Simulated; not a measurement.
# As: single points about a listed cell

Aim: see how energy, forces, stress and gap of As answer to further strains and shifts, swapped elements, distortions that keep the symmetry. Nothing is relaxed unless a step says so.

Program: an electronic-structure code. Level of theory: DFT PBEsol, scalar-relativistic, plane waves, PAW. These are calculated values, not measurements.

## Step 1: The structure to begin with

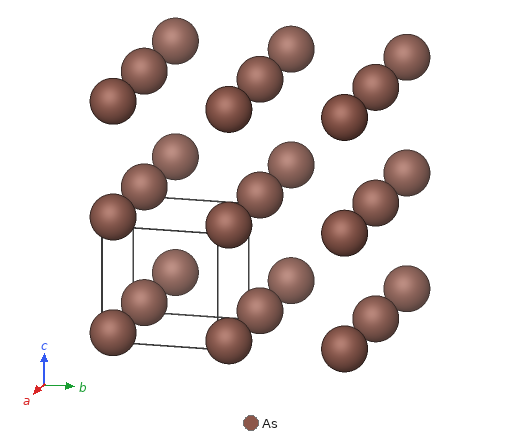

The starting structure, seen slightly off an axis (arsenic brown). 3×3×3 cells are drawn.

As a file:

```xyz
1
Lattice="2.7037 0.0000 0.0000 0.0000 2.7037 0.0000 0.0000 0.0000 2.7037" Properties=species:S:1:pos:R:3 pbc="T T T"
As    1.3518    1.3518    1.3518
```

The structure comes from the Materials Project (structure only).

## Step 2: One element swapped, cell strained: As → Bi, first probe

What differs from the listed cell: Bi takes all sites of As, and lengths are scaled by 1.146 as a first guess of the size; strain xx, yy, zz, yz, xz, xy = -3.3, -3.3, -3.3, +0.0, +0.0, +0.0 %.

input.yaml reads:

```yaml
crystal:
  lattice:
    - [2.9972385111, 0.0, 0.0]
    - [0.0, 2.9972385111, 0.0]
    - [0.0, 0.0, 2.9972385111]
  atoms:
    - { symbol: Bi, position: [0.5, 0.5, 0.5] }
basis:
  ecutwfc: 420
kpoints:
  mp_grid: { grid: [6, 6, 6] }
hamiltonian:
  xc: pbesol
scf:
  occupations: { method: gaussian, width: 0.1 }
output:
  forces: true
  stress: true
  eigenvalues: true
```

Command:

```
$ dft run input.yaml --threads 1 --pin off --max-ram 1331MiB --backend cpu --events-out ev --progress --plain --runs-dir out
```

What it wrote, cut to the lines that bear on the results:

```text
[...]
SCF converged after 6 iterations
Free energy (F): -12241.686489 eV
[...]
E sigma→0 (E₀):  -12241.684751 eV
Entropy (-TS):   -0.003476 eV (-3.476 meV/atom)
Fermi energy:    14.388208 eV
[...]
--- Forces (eV/Å), atoms counted from 1 ---
  atom   1  Bi     0.00000000     0.00000000     0.00000000
[...]
--- Stress (GPa, compression-positive) ---
       20.357399       0.000000       0.000000
        0.000000      20.357399       0.000000
        0.000000       0.000000      20.357399
  P = ⅓ Tr σ = 20.3574 GPa (203.574 kbar)
--- Band table (eV; the first three rows and the last of 20) ---
  k-point 0: bands = ["-9.3667", "-9.3667", "-8.6672", "-8.6672", "-8.6672", "-0.9538", "17.7868", "17.7868", "17.7868", "21.7069", "22.7086", "22.7086"]
[...]
```

Wall time 1.6 s (1 thread of an x86-64 CPU, shared host); peak memory 0.28 GiB.

## Step 3: One element swapped, cell strained: As → Bi

Changes to input.yaml since step 2:

```diff
@@ -10,3 +10,3 @@
 kpoints:
-  mp_grid: { grid: [6, 6, 6] }
+  mp_grid: { grid: [14, 14, 14] }
 hamiltonian:
```

Command:

```
$ dft run input.yaml --threads 1 --pin off --max-ram 1331MiB --backend cpu --events-out ev --progress --plain --runs-dir out
```

What it wrote, cut to the lines that bear on the results:

```text
Warning: RAYON_NUM_THREADS=1 ignored (pool sized by the plan → 1); use --threads N
[...]
Pseudopotentials: kind: paw
Pseudopotential: Bi, paw, valence charge 15, recommended cutoff 420 eV (normal), Bi.paw
Functional definition: PBEsol
[...]
Crystal: 1 atoms, lattice volume = 26.926 Å³
Basis set: ecut = 420 eV, 515 PW (Γ), exchange–correlation on 48×48×48 points (8 copies of the dense FFT grid, shifted against one another)
Bands: 12, of which v1, the nominal top of the filled ones, is band 8 counted from 1 (7 counted from 0)
Symmetry: 48 space group operations
Space group: Pm-3m (ITA 221), of the structure as read, at distance tolerance 3.0e-5 Å
k-points: 120 of 2744
[...]
SCF iter   1: F=—  HF=-12241.664387 eV  |F-HF|=—  |Δ(HF+E_count)|=         —  Δρ=1.63e-3  dr2=4.81e-4  ethr=1.77e-3  ⟨swp⟩=5.1  Hψ=8473  notcnv=0
[...]
SCF iter   6: F=-12241.663540 eV  HF=-12241.663540 eV  |F-HF|=1.64e-9  |Δ(HF+E_count)|=   2.01e-7  Δρ=4.46e-6  dr2=2.28e-9  ethr=6.67e-10  ⟨swp⟩=7.7  Hψ=7272  notcnv=0
[...]
SCF converged after 6 iterations
Free energy (F): -12241.663540 eV
[...]
E sigma→0 (E₀):  -12241.662325 eV
Entropy (-TS):   -0.002431 eV (-2.431 meV/atom)
Fermi energy:    14.049929 eV
[...]
--- Forces (eV/Å), atoms counted from 1 ---
  atom   1  Bi     0.00000000     0.00000000    -0.00000000
[...]
--- Stress (GPa, compression-positive) ---
       19.143962      -0.000000       0.000000
        0.000000      19.143962       0.000000
        0.000000       0.000000      19.143962
  P = ⅓ Tr σ = 19.1440 GPa (191.440 kbar)
--- Band table (eV; the first three rows and the last of 120) ---
  k-point 0: bands = ["-9.4115", "-9.4115", "-8.7111", "-8.7111", "-8.7111", "-0.9735", "17.7720", "17.7720", "17.7720", "21.7004", "22.6966", "22.6966"]
[...]
```

It took 5 s on 1 thread of an x86-64 CPU, shared host; peak memory 0.34 GiB.

## Step 4: A distortion that keeps the symmetry

What differs from the listed cell: strain xx, yy, zz, yz, xz, xy = +0.5, +0.5, +0.5, +0.0, +0.0, +0.0 %.

input.yaml reads:

```yaml
crystal:
  lattice:
    - [2.7170920059, 0.0, 0.0]
    - [0.0, 2.7170920059, 0.0]
    - [0.0, 0.0, 2.7170920059]
  atoms:
    - { symbol: As, position: [0.5, 0.5, 0.5] }
basis:
  ecutwfc: 420
kpoints:
  mp_grid: { grid: [16, 16, 16] }
hamiltonian:
  xc: pbesol
scf:
  occupations: { method: gaussian, width: 0.1 }
output:
  forces: true
  stress: true
  eigenvalues: true
```

Command:

```
$ dft run input.yaml --threads 1 --pin off --max-ram 1331MiB --backend cpu --events-out ev --progress --plain --runs-dir out
```

What it wrote, cut to the lines that bear on the results:

```text
Warning: RAYON_NUM_THREADS=1 ignored (pool sized by the plan → 1); use --threads N
[...]
Pseudopotentials: kind: paw
Pseudopotential: As, paw, valence charge 15, recommended cutoff 420 eV (normal), As.paw
Functional definition: PBEsol
[...]
Crystal: 1 atoms, lattice volume = 20.059 Å³
Basis set: ecut = 420 eV, 389 PW (Γ), exchange–correlation on 40×40×40 points (8 copies of the dense FFT grid, shifted against one another)
Bands: 12, of which v1, the nominal top of the filled ones, is band 8 counted from 1 (7 counted from 0)
Symmetry: 48 space group operations
Space group: Pm-3m (ITA 221), of the structure as read, at distance tolerance 2.7e-5 Å
k-points: 165 of 4096
[...]
SCF iter   1: F=—  HF=-4812.941739 eV  |F-HF|=—  |Δ(HF+E_count)|=         —  Δρ=9.37e-4  dr2=7.33e-5  ethr=1.77e-3  ⟨swp⟩=5.1  Hψ=11843  notcnv=0
[...]
SCF iter   6: F=-4812.941448 eV  HF=-4812.941448 eV  |F-HF|=2.36e-10  |Δ(HF+E_count)|=   8.55e-9  Δρ=6.77e-7  dr2=9.64e-11  ethr=6.76e-11  ⟨swp⟩=2.7  Hψ=7155  notcnv=0
[...]
SCF converged after 6 iterations
Free energy (F): -4812.941448 eV
[...]
E sigma→0 (E₀):  -4812.940849 eV
Entropy (-TS):   -0.001196 eV (-1.196 meV/atom)
Fermi energy:    11.320141 eV
[...]
--- Forces (eV/Å), atoms counted from 1 ---
  atom   1  As     0.00000000    -0.00000000     0.00000000
[...]
--- Stress (GPa, compression-positive) ---
       -2.678237       0.000000       0.000000
        0.000000      -2.678237       0.000000
        0.000000       0.000000      -2.678237
  P = ⅓ Tr σ = -2.6782 GPa (-26.782 kbar)
--- Band table (eV; the first three rows and the last of 165) ---
  k-point 0: bands = ["-24.6953", "-24.6953", "-24.5965", "-24.5965", "-24.5965", "-3.5499", "15.3944", "15.3944", "15.3944", "19.8924", "19.8924", "21.5780"]
[...]
```

It took 6 s on 1 thread of an x86-64 CPU, shared host; peak memory 0.33 GiB.

## Step 5: One element swapped, cell strained: As → Bi, first probe

What differs from the listed cell: Bi takes all sites of As, and lengths are scaled by 1.146 as a first guess of the size; strain xx, yy, zz, yz, xz, xy = +1.0, +1.0, +1.0, +0.0, +0.0, +0.0 %.

input.yaml reads:

```yaml
crystal:
  lattice:
    - [3.1300310896, 0.0, 0.0]
    - [0.0, 3.1300310896, 0.0]
    - [0.0, 0.0, 3.1300310896]
  atoms:
    - { symbol: Bi, position: [0.5, 0.5, 0.5] }
basis:
  ecutwfc: 420
kpoints:
  mp_grid: { grid: [6, 6, 6] }
hamiltonian:
  xc: pbesol
scf:
  occupations: { method: gaussian, width: 0.1 }
output:
  forces: true
  stress: true
  eigenvalues: true
```

Command:

```
$ dft run input.yaml --threads 1 --pin off --max-ram 1331MiB --backend cpu --events-out ev --progress --plain --runs-dir out
```

What it wrote, cut to the lines that bear on the results:

```text
[...]
SCF converged after 6 iterations
Free energy (F): -12241.979786 eV
[...]
E sigma→0 (E₀):  -12241.979633 eV
Entropy (-TS):   -0.000307 eV (-0.307 meV/atom)
Fermi energy:    11.902096 eV
[...]
--- Forces (eV/Å), atoms counted from 1 ---
  atom   1  Bi     0.00000000    -0.00000000    -0.00000000
[...]
--- Stress (GPa, compression-positive) ---
        6.220906      -0.000000       0.000000
        0.000000       6.220906       0.000000
       -0.000000       0.000000       6.220906
  P = ⅓ Tr σ = 6.2209 GPa (62.209 kbar)
--- Band table (eV; the first three rows and the last of 20) ---
  k-point 0: bands = ["-11.3582", "-11.3582", "-10.8890", "-10.8890", "-10.8890", "-2.2008", "15.1445", "15.1445", "15.1445", "18.5969", "19.8916", "19.8916"]
[...]
```

It took 1.8 s on 1 thread of an x86-64 CPU, shared host; peak memory 0.29 GiB.

## Step 6: Substitution of an element, cell strained: As → Bi

Changes to input.yaml since step 5:

```diff
@@ -10,3 +10,3 @@
 kpoints:
-  mp_grid: { grid: [6, 6, 6] }
+  mp_grid: { grid: [14, 14, 14] }
 hamiltonian:
```

Command:

```
$ dft run input.yaml --threads 1 --pin off --max-ram 1331MiB --backend cpu --events-out ev --progress --plain --runs-dir out
```

What it wrote, cut to the lines that bear on the results:

```text
Warning: RAYON_NUM_THREADS=1 ignored (pool sized by the plan → 1); use --threads N
[...]
Pseudopotentials: kind: paw
Pseudopotential: Bi, paw, valence charge 15, recommended cutoff 420 eV (normal), Bi.paw
Functional definition: PBEsol
[...]
Crystal: 1 atoms, lattice volume = 30.665 Å³
Basis set: ecut = 420 eV, 619 PW (Γ), exchange–correlation on 48×48×48 points (8 copies of the dense FFT grid, shifted against one another)
Bands: 12, of which v1, the nominal top of the filled ones, is band 8 counted from 1 (7 counted from 0)
Symmetry: 48 space group operations
Space group: Pm-3m (ITA 221), of the structure as read, at distance tolerance 3.1e-5 Å
k-points: 120 of 2744
[...]
SCF iter   1: F=—  HF=-12241.936428 eV  |F-HF|=—  |Δ(HF+E_count)|=         —  Δρ=1.68e-3  dr2=7.47e-4  ethr=1.77e-3  ⟨swp⟩=5.2  Hψ=8255  notcnv=0
[...]
SCF iter   7: F=-12241.935368 eV  HF=-12241.935368 eV  |F-HF|=1.08e-8  |Δ(HF+E_count)|=   4.07e-7  Δρ=7.52e-6  dr2=1.03e-8  ethr=6.67e-10  ⟨swp⟩=5.8  Hψ=6750  notcnv=0
[...]
SCF converged after 7 iterations
Free energy (F): -12241.935368 eV
[...]
E sigma→0 (E₀):  -12241.933964 eV
Entropy (-TS):   -0.002808 eV (-2.808 meV/atom)
Fermi energy:    11.641994 eV
[...]
--- Forces (eV/Å), atoms counted from 1 ---
  atom   1  Bi     0.00000000     0.00000000     0.00000000
[...]
--- Stress (GPa, compression-positive) ---
        5.626365       0.000000       0.000000
        0.000000       5.626365       0.000000
        0.000000       0.000000       5.626365
  P = ⅓ Tr σ = 5.6264 GPa (56.264 kbar)
--- Band table (eV; the first three rows and the last of 120) ---
  k-point 0: bands = ["-11.4002", "-11.4002", "-10.9294", "-10.9294", "-10.9294", "-2.2217", "15.1286", "15.1286", "15.1286", "18.5850", "19.8797", "19.8797"]
[...]
```

Run time: 5.6 s. Hardware: 1 thread of an x86-64 CPU, shared host; peak memory 0.34 GiB.

(Continued in part 2 of 2.)
